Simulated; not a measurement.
# H2SO (triplet): correlated methods under varied settings at distance O1–H3 along a hydrogen transfer = 1.056 Å

Aim: run H2SO (triplet) at one geometry under a spread of methods and options, and see what each costs and gives.

Method: the settings change from run to run; program: unnamed code, Gaussian basis.

13 further runs of the same task are left out: 12 that didn't finish, 1 set aside as unsound or not needed.

**1. What is computed**

The geometry derives from fragments relaxed apart (PBE0/def2-TZVP) and kept rigid, so it is no stationary point. A hydrogen atom is moved between rigid fragments.

4 atoms, charge 0, spin multiplicity 3.

Atoms are counted from 1 here; the program's logs count them from 0.

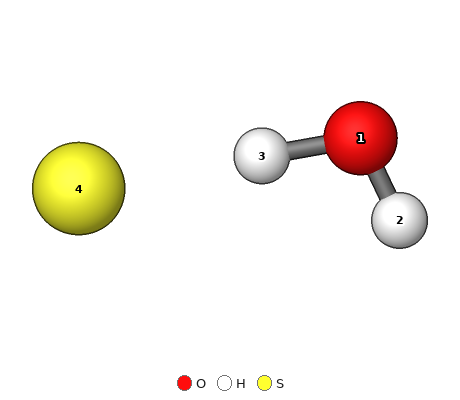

The structure; oxygen red, hydrogen white, sulfur yellow; atoms are numbered from 1 in the order of the file.

**2. MP2 on UHF/cc-pVDZ**

File in.yaml:

```yaml
crystal:
  periodic: [false, false, false]
  atoms:
    - {symbol: O, position_ang: [-0.955673, -0.231644, 0.000000]}
    - {symbol: H, position_ang: [-1.204982, 0.694932, 0.000000]}
    - {symbol: H, position_ang: [0.100327, -0.231644, 0.000000]}
    - {symbol: S, position_ang: [2.060327, -0.231644, 0.000000]}
basis:
  gaussian: {orbitals: cc-pVDZ}
magnetization: {spin_polarized: true, initial_magnetization: 2}
hamiltonian: {pseudopotentials: {relativity: none}}
correlation: {method: mp2, electrons: outside_noble_gas}
output: {forces: true}
```

The run is started by

```bash
> dft run in.yaml --threads 1 --pin off --events-out ev --progress --plain --max-ram 2393MiB
```

The program printed:

```text
Functional definition: HF
  name "HF"
  cite "Fock, Z. Phys. 61, 126 (1930) doi:10.1007/BF01340294"
  parent pbe
  exchange = exact_x
  correlation = 0
408 factors; integrals over basis functions are off by at most 1.6e-3 eV
mean field evaluation 1: about -12881.9805 eV, gradient 2.5e1 eV
mean field evaluation 2: about -12881.9986 eV, gradient 2.5e1 eV
mean field evaluation 4: about -12884.6373 eV, gradient 1.8e0 eV
mean field evaluation 8: about -12884.6788 eV, gradient 2.8e-1 eV
mean field evaluation 16: about -12884.6814 eV, gradient 1.5e-6 eV
mean field evaluation 32: about -12884.6671 eV, gradient 4.0e-1 eV
mean field evaluation 64: about -12884.5240 eV, gradient 5.6e-3 eV
mean field evaluation 96: about -12884.5385 eV, gradient 4.1e-2 eV
mean field evaluation 128: about -12884.6553 eV, gradient 1.5e0 eV
mean field evaluation 160: about -12884.6675 eV, gradient 4.0e-1 eV
mean field evaluation 192: about -12884.5072 eV, gradient 1.2e0 eV
mean field -12884.68137248 eV, -473.5033068881 hartree, gradient 1.5e-6 eV, S^2 2.009213; 12 other end points of the search recorded, 0 dependent functions left out
6 core orbitals not correlated: weight in the atoms' cores, before any rotation towards them, 1.000 or more for the frozen orbitals, at most 0.000 for the correlated occupied ones
reference -12884.68137248 eV, -473.5033068881 hartree; 8, 6 occupied and 28, 30 virtual orbitals, 408 factors
second order -7.98401186 eV of doubles, -0.00000000 eV of singles
the calculation of the forces begins
Total energy: -12892.66538435 eV, -473.7967139122 hartree
Atom 0 at    -0.955673    -0.231644     0.000000 Å, force     2.604979    -0.645166    -0.000000 eV/Å
Atom 1 at    -1.204982     0.694932     0.000000 Å, force     0.206483     0.336068     0.000000 eV/Å
Atom 2 at     0.100327    -0.231644     0.000000 Å, force    -3.844218     0.335272    -0.000000 eV/Å
Atom 3 at     2.060327    -0.231644     0.000000 Å, force     1.032757    -0.026174     0.000000 eV/Å
Dipole moment:     0.459800     0.301314    -0.000000 e Å
```

Wall time 1.8 s (1 thread of Arm Neoverse V2, shared host).

From the report: ⟨S²⟩ of the determinant 2.009 (pure triplet: 2.00).

**3. MP2 on UHF/cc-pVDZ**

in.yaml, as its differences from that of step 2:

```diff
@@ -10,4 +10,4 @@
 magnetization: {spin_polarized: true, initial_magnetization: 2}
-hamiltonian: {pseudopotentials: {relativity: none}}
-correlation: {method: mp2, electrons: outside_noble_gas}
+correlation: {method: mp2, electrons: all}
+accuracy: high
 output: {forces: true}
```

Launched as before.

The program printed:

```text
Functional definition: HF
  name "HF"
  cite "Fock, Z. Phys. 61, 126 (1930) doi:10.1007/BF01340294"
  parent pbe
  exchange = exact_x
  correlation = 0
810 factors; integrals over basis functions are off by at most 3.3e-9 eV
mean field evaluation 1: about -12881.9797 eV, gradient 2.5e1 eV
mean field evaluation 2: about -12881.9975 eV, gradient 2.5e1 eV
mean field evaluation 4: about -12884.6375 eV, gradient 1.8e0 eV
mean field evaluation 8: about -12884.6789 eV, gradient 2.8e-1 eV
mean field evaluation 16: about -12884.6814 eV, gradient 1.7e-8 eV
mean field evaluation 32: about -12884.5768 eV, gradient 9.9e-1 eV
mean field evaluation 64: about -12884.6814 eV, gradient 1.8e-8 eV
mean field evaluation 96: about -12884.6801 eV, gradient 4.9e-2 eV
mean field evaluation 128: about -12884.6786 eV, gradient 6.3e-2 eV
mean field evaluation 160: about -12884.5139 eV, gradient 1.3e0 eV
mean field evaluation 192: about -12884.6136 eV, gradient 5.0e-1 eV
mean field -12884.68141070 eV, -473.5033082925 hartree, gradient 1.7e-8 eV, S^2 2.009213; 12 other end points of the search recorded, 0 dependent functions left out
reference -12884.68141070 eV, -473.5033082925 hartree; 14, 12 occupied and 28, 30 virtual orbitals, 810 factors
second order -8.21275211 eV of doubles, -0.00000000 eV of singles
the calculation of the forces begins
Total energy: -12892.89416281 eV, -473.8051213658 hartree
Atom 0 at    -0.955673    -0.231644     0.000000 Å, force     2.616133    -0.617919     0.000000 eV/Å
Atom 1 at    -1.204982     0.694932     0.000000 Å, force     0.213767     0.308681    -0.000000 eV/Å
Atom 2 at     0.100327    -0.231644     0.000000 Å, force    -3.857635     0.335526    -0.000000 eV/Å
Atom 3 at     2.060327    -0.231644     0.000000 Å, force     1.027735    -0.026289    -0.000000 eV/Å
Dipole moment:     0.459710     0.301452    -0.000000 e Å
```

Wall time 3.2 s (1 thread of Arm Neoverse V2, shared host).

From the report: ⟨S²⟩ of the determinant 2.009 (pure triplet: 2.00).

**4. MP2 on ROHF/cc-pVDZ**

in.yaml, as its differences from that of step 3:

```diff
@@ -9,5 +9,6 @@
   gaussian: {orbitals: cc-pVDZ}
-magnetization: {spin_polarized: true, initial_magnetization: 2}
-correlation: {method: mp2, electrons: all}
+magnetization: {spin_polarized: false, initial_magnetization: 2}
+correlation: {method: mp2, electrons: outside_noble_gas}
 accuracy: high
+scf: {lower_state_search: light}
 output: {forces: true}
```

Launched as before.

The program printed:

```text
Functional definition: HF
  name "HF"
  cite "Fock, Z. Phys. 61, 126 (1930) doi:10.1007/BF01340294"
  parent pbe
  exchange = exact_x
  correlation = 0
810 factors; integrals over basis functions are off by at most 3.3e-9 eV
mean field evaluation 1: about -12881.8689 eV, gradient 3.5e1 eV
mean field evaluation 2: about -12881.8853 eV, gradient 3.5e1 eV
mean field evaluation 4: about -12883.8360 eV, gradient 1.7e1 eV
mean field evaluation 8: about -12884.5506 eV, gradient 6.3e-1 eV
mean field evaluation 16: about -12884.5582 eV, gradient 2.0e-6 eV
mean field evaluation 32: about -12884.5567 eV, gradient 6.0e-1 eV
mean field evaluation 64: about -12884.3986 eV, gradient 8.6e-3 eV
mean field evaluation 96: about -12884.4109 eV, gradient 3.4e-1 eV
mean field evaluation 128: about -12884.5152 eV, gradient 3.9e-1 eV
mean field evaluation 160: about -12884.4475 eV, gradient 9.0e-1 eV
mean field evaluation 192: about -12884.5452 eV, gradient 1.3e0 eV
mean field -12884.55819444 eV, -473.4987801786 hartree, gradient 5.3e-8 eV, S^2 2.000000; 13 other end points of the search recorded, 0 dependent functions left out
mean field evaluation 224: about -12884.6555 eV, gradient 1.5e0 eV
mean field evaluation 256: about -12883.6493 eV, gradient 1.1e1 eV
mean field evaluation 288: about -12884.5237 eV, gradient 5.6e-1 eV
mean field evaluation 320: about -12884.6787 eV, gradient 9.6e-2 eV
6 core orbitals not correlated: weight in the atoms' cores, before any rotation towards them, 1.000 or more for the frozen orbitals, at most 0.000 for the correlated occupied ones
reference -12884.55819444 eV, -473.4987801786 hartree; 8, 6 occupied and 28, 30 virtual orbitals, 810 factors
second order -8.04796600 eV of doubles, -0.08164436 eV of singles
the calculation of the forces begins
Total energy: -12892.68780480 eV, -473.7975378488 hartree
Atom 0 at    -0.955673    -0.231644     0.000000 Å, force     2.608276    -0.645793     0.000000 eV/Å
Atom 1 at    -1.204982     0.694932     0.000000 Å, force     0.207001     0.336004    -0.000000 eV/Å
Atom 2 at     0.100327    -0.231644     0.000000 Å, force    -3.845289     0.336099     0.000000 eV/Å
Atom 3 at     2.060327    -0.231644     0.000000 Å, force     1.030012    -0.026309    -0.000000 eV/Å
Dipole moment:     0.458873     0.301372    -0.000000 e Å
```

It took 4 s on 1 thread of Arm Neoverse V2, shared host.

**5. CASCI(4,7)/6-31G**

in.yaml, as its differences from that of step 4:

```diff
@@ -8,7 +8,4 @@
 basis:
-  gaussian: {orbitals: cc-pVDZ}
+  gaussian: {orbitals: 6-31G}
 magnetization: {spin_polarized: false, initial_magnetization: 2}
-correlation: {method: mp2, electrons: outside_noble_gas}
-accuracy: high
-scf: {lower_state_search: light}
-output: {forces: true}
+correlation: {active_space: {window: {electrons: 4, orbitals: 7}, fixed_orbitals: true, states: [{multiplicity: 3, weights: [0.5, 1, 1, 1]}, {multiplicity: 5, weights: [1]}], root: 0}}
```

The command is unchanged.

The program printed:

```text
Functional definition: HF
  name "HF"
  cite "Fock, Z. Phys. 61, 126 (1930) doi:10.1007/BF01340294"
  parent pbe
  exchange = exact_x
  correlation = 0
480 factors; integrals over basis functions are off by at most 1.2e-7 eV
mean field evaluation 1: about -12880.2103 eV, gradient 3.4e1 eV
mean field evaluation 2: about -12880.2109 eV, gradient 3.4e1 eV
mean field evaluation 4: about -12882.2161 eV, gradient 1.5e1 eV
mean field evaluation 8: about -12882.7916 eV, gradient 2.7e-1 eV
mean field evaluation 16: about -12882.7948 eV, gradient 1.0e-6 eV
mean field evaluation 32: about -12882.7948 eV, gradient 1.4e-6 eV
mean field evaluation 64: about -12882.7948 eV, gradient 2.0e-6 eV
mean field evaluation 96: about -12882.7349 eV, gradient 2.2e0 eV
mean field evaluation 128: about -12877.8600 eV, gradient 1.1e1 eV
mean field evaluation 160: about -12882.6417 eV, gradient 8.4e-7 eV
mean field -12882.79475529 eV, -473.4339749851 hartree, gradient 1.0e-6 eV, S^2 2.000000; 13 other end points of the search recorded, 0 dependent functions left out
reference -12882.79475529 eV, -473.4339749851 hartree; 14, 12 occupied and 12, 14 virtual orbitals, 480 factors
state -12882.87717220 eV, -473.4370037505 hartree
state -12882.20790981 eV, -473.4124088113 hartree
state -12882.06718774 eV, -473.4072373705 hartree
state -12871.56503710 eV, -473.0212904532 hartree
state -12872.57634555 eV, -473.0584553534 hartree
Total energy: -12882.87717220 eV, -473.4370037505 hartree
```

It took 0.63 s on 1 thread of Arm Neoverse V2, shared host.

From the report: 220 determinants; active occupations (of the averaged states) 1.22, 1.22, 1.11, 0.44, 0.01, 0.01, 0.00.

**6. CCSD on UHF/6-31G**

File in.yaml:

```yaml
crystal:
  periodic: [false, false, false]
  atoms:
    - {symbol: O, position_ang: [-0.955673, -0.231644, 0.000000]}
    - {symbol: H, position_ang: [-1.204982, 0.694932, 0.000000]}
    - {symbol: H, position_ang: [0.100327, -0.231644, 0.000000]}
    - {symbol: S, position_ang: [2.060327, -0.231644, 0.000000]}
basis:
  gaussian: {orbitals: 6-31G}
magnetization: {spin_polarized: true, initial_magnetization: 2}
correlation: {method: ccsd, electrons: outside_noble_gas, diis_vectors: 12}
scf: {omitted_lower_state_checks: [cluster_reference]}
output: {forces: true}
```

Same command.

The program printed:

```text
Functional definition: HF
  name "HF"
  cite "Fock, Z. Phys. 61, 126 (1930) doi:10.1007/BF01340294"
  parent pbe
  exchange = exact_x
  correlation = 0
these checks for a lower state are left out or cut short: cluster_reference
279 factors; integrals over basis functions are off by at most 3.2e-4 eV
mean field evaluation 1: about -12880.3389 eV, gradient 2.4e1 eV
mean field evaluation 2: about -12880.3406 eV, gradient 2.4e1 eV
mean field evaluation 4: about -12882.7935 eV, gradient 1.5e0 eV
mean field evaluation 8: about -12882.8279 eV, gradient 4.1e-2 eV
mean field evaluation 16: about -12878.7112 eV, gradient 5.7e0 eV
mean field evaluation 32: about -12881.9772 eV, gradient 7.4e0 eV
mean field evaluation 64: about -12882.6795 eV, gradient 9.9e-2 eV
mean field evaluation 96: about -12882.6764 eV, gradient 2.9e-6 eV
mean field -12882.82798312 eV, -473.4351960853 hartree, gradient 9.8e-6 eV, S^2 2.003572; 12 other end points of the search recorded, 0 dependent functions left out
6 core orbitals not correlated: weight in the atoms' cores, before any rotation towards them, 1.000 or more for the frozen orbitals, at most 0.000 for the correlated occupied ones
reference -12882.82798312 eV, -473.4351960853 hartree; 8, 6 occupied and 12, 14 virtual orbitals, 279 factors
second order -4.11863880 eV of doubles, -0.00000000 eV of singles
cycle   1  -4.25908214 eV  change   -1.4e-1 eV  update   4.6e-2
cycle   2  -4.40436925 eV  change   -1.5e-1 eV  update   1.5e-2
cycle   3  -4.42836828 eV  change   -2.4e-2 eV  update   6.8e-3
cycle   4  -4.43096935 eV  change   -2.6e-3 eV  update   3.1e-3
cycle   5  -4.43162343 eV  change   -6.5e-4 eV  update   2.3e-3
cycle   6  -4.43160473 eV  change    1.9e-5 eV  update   1.3e-3
cycle   7  -4.43141476 eV  change    1.9e-4 eV  update   8.7e-4
cycle   8  -4.43146562 eV  change   -5.1e-5 eV  update   7.4e-4
cycle   9  -4.43153825 eV  change   -7.3e-5 eV  update   7.1e-4
cycle  10  -4.43160850 eV  change   -7.0e-5 eV  update   7.0e-4
cycle  11  -4.43169835 eV  change   -9.0e-5 eV  update   6.7e-4
cycle  12  -4.43208474 eV  change   -3.9e-4 eV  update   5.6e-4
cycle  13  -4.43231596 eV  change   -2.3e-4 eV  update   3.0e-4
cycle  14  -4.43240766 eV  change   -9.2e-5 eV  update   1.3e-4
cycle  15  -4.43242411 eV  change   -1.6e-5 eV  update   4.9e-5
cycle  16  -4.43241004 eV  change    1.4e-5 eV  update   1.8e-5
cycle  17  -4.43241148 eV  change   -1.4e-6 eV  update   7.5e-6
cycle  18  -4.43240867 eV  change    2.8e-6 eV  update   3.2e-6
cycle  19  -4.43240782 eV  change    8.5e-7 eV  update   1.3e-6
cycle  20  -4.43240753 eV  change    2.8e-7 eV  update   5.9e-7
cycle  21  -4.43240772 eV  change   -1.9e-7 eV  update   2.4e-7
cycle  22  -4.43240779 eV  change   -6.6e-8 eV  update   9.9e-8
the calculation of the forces begins
Total energy: -12887.26039091 eV, -473.5980840672 hartree
Atom 0 at    -0.955673    -0.231644     0.000000 Å, force     2.683559    -0.767880     0.000000 eV/Å
Atom 1 at    -1.204982     0.694932     0.000000 Å, force    -0.562035     0.918092     0.000000 eV/Å
Atom 2 at     0.100327    -0.231644     0.000000 Å, force    -3.554805    -0.082226    -0.000000 eV/Å
Atom 3 at     2.060327    -0.231644     0.000000 Å, force     1.433281    -0.067987    -0.000000 eV/Å
Dipole moment:     0.477315     0.400034    -0.000000 e Å
Checks for a lower state left out: cluster_reference
```

Run time: 1.1 s. Hardware: 1 thread of Arm Neoverse V2, shared host.

From the report: ⟨S²⟩ of the determinant 2.004 (pure triplet: 2.00); correlation -4.4324 eV; T1 0.024; largest double amplitude 0.05.

**7. BCCD/cc-pVDZ**

File in.yaml:

```yaml
crystal:
  periodic: [false, false, false]
  atoms:
    - {symbol: O, position_ang: [-0.955673, -0.231644, 0.000000]}
    - {symbol: H, position_ang: [-1.204982, 0.694932, 0.000000]}
    - {symbol: H, position_ang: [0.100327, -0.231644, 0.000000]}
    - {symbol: S, position_ang: [2.060327, -0.231644, 0.000000]}
basis:
  gaussian: {orbitals: cc-pVDZ}
magnetization: {spin_polarized: false, initial_magnetization: 2}
hamiltonian: {xc: {name: PBE}}
correlation: {method: bccd, electrons: outside_noble_gas}
```

The command is unchanged.

The program printed:

```text
Functional definition: PBE
  name "PBE"
  cite "Perdew, Burke & Ernzerhof, Phys. Rev. Lett. 77, 3865 (1996) doi:10.1103/PhysRevLett.77.3865"
  parent pbe
  parameter kappa = 0.804
  parameter beta = 0.06672455060314922
  exchange = pbe_x(kappa = kappa, mu = beta*pi^2/3)
  correlation = pbe_c(beta = beta)
408 factors; integrals over basis functions are off by at most 1.6e-3 eV
mean field evaluation 1: about -12900.0373 eV, gradient 5.4e1 eV
mean field evaluation 2: about -12900.0338 eV, gradient 5.4e1 eV
mean field evaluation 4: about -12901.2654 eV, gradient 3.7e1 eV
mean field evaluation 8: about -12900.5925 eV, gradient 3.1e1 eV
mean field evaluation 16: about -12905.4014 eV, gradient 2.9e-3 eV
mean field evaluation 32: about -12902.0548 eV, gradient 7.3e-2 eV
mean field evaluation 64: about -12905.3835 eV, gradient 1.6e0 eV
mean field evaluation 96: about -12905.3978 eV, gradient 1.4e-1 eV
mean field evaluation 128: about -12900.4054 eV, gradient 3.1e1 eV
mean field evaluation 160: about -12905.3509 eV, gradient 1.1e0 eV
mean field -12905.40141574 eV, -474.2647544331 hartree, gradient 8.3e-7 eV, S^2 2.000000; 12 other end points of the search recorded, 0 dependent functions left out
mean field evaluation 192: about -12884.6814 eV, gradient 4.4e-2 eV
mean field evaluation 224: about -12884.6053 eV, gradient 2.7e-1 eV
mean field evaluation 256: about -12884.5245 eV, gradient 2.7e-4 eV
mean field evaluation 288: about -12884.5426 eV, gradient 5.4e-2 eV
6 core orbitals not correlated: weight in the atoms' cores, before any rotation towards them, 1.000 or more for the frozen orbitals, at most 0.000 for the correlated occupied ones
reference -12883.22477495 eV, -473.4497779159 hartree; 8, 6 occupied and 28, 30 virtual orbitals, 408 factors
second order -8.86169700 eV of doubles, -0.84573007 eV of singles
cycle   1  -9.51270345 eV  change    1.1e-1 eV  update   1.4e-1
cycle   2  -9.85222592 eV  change   -3.4e-1 eV  update   1.4e-1
cycle   3  -10.08051391 eV  change   -2.3e-1 eV  update   4.7e-2
cycle   4  -10.11025349 eV  change   -3.0e-2 eV  update   3.4e-2
cycle   5  -10.10475691 eV  change    5.5e-3 eV  update   1.9e-2
cycle   6  -10.08976914 eV  change    1.5e-2 eV  update   5.2e-3
cycle   7  -10.09181515 eV  change   -2.0e-3 eV  update   2.1e-3
cycle   8  -10.09221647 eV  change   -4.0e-4 eV  update   1.4e-3
cycle   9  -10.09179461 eV  change    4.2e-4 eV  update   1.3e-3
cycle  10  -10.09251375 eV  change   -7.2e-4 eV  update   1.3e-3
cycle  11  -10.09469262 eV  change   -2.2e-3 eV  update   1.2e-3
cycle  12  -10.09662448 eV  change   -1.9e-3 eV  update   1.1e-3
cycle  13  -10.09594607 eV  change    6.8e-4 eV  update   9.6e-4
cycle  14  -10.10231175 eV  change   -6.4e-3 eV  update   7.6e-4
cycle  15  -10.10454985 eV  change   -2.2e-3 eV  update   9.1e-4
cycle  16  -10.10026214 eV  change    4.3e-3 eV  update   1.1e-3
cycle  17  -10.09705890 eV  change    3.2e-3 eV  update   6.0e-4
cycle  18  -10.09488231 eV  change    2.2e-3 eV  update   2.5e-4
cycle  19  -10.09511961 eV  change   -2.4e-4 eV  update   4.0e-5
cycle  20  -10.09493060 eV  change    1.9e-4 eV  update   4.5e-5
cycle  21  -10.09468823 eV  change    2.4e-4 eV  update   2.3e-5
cycle  22  -10.09469969 eV  change   -1.1e-5 eV  update   4.0e-6
cycle  23  -10.09471239 eV  change   -1.3e-5 eV  update   1.6e-6
WARN: these amplitudes may be one of several solutions (largest doubles amplitude 0.05, level shift 0.25 eV)
Total energy: -12893.31948733 eV, -473.8207517537 hartree
```

Wall time 11 s (1 thread of Arm Neoverse V2, shared host).

From the report: correlation -10.0947 eV; largest double amplitude 0.05. The report flags that the cluster equations may have other roots.

[end of part 1 of 2]
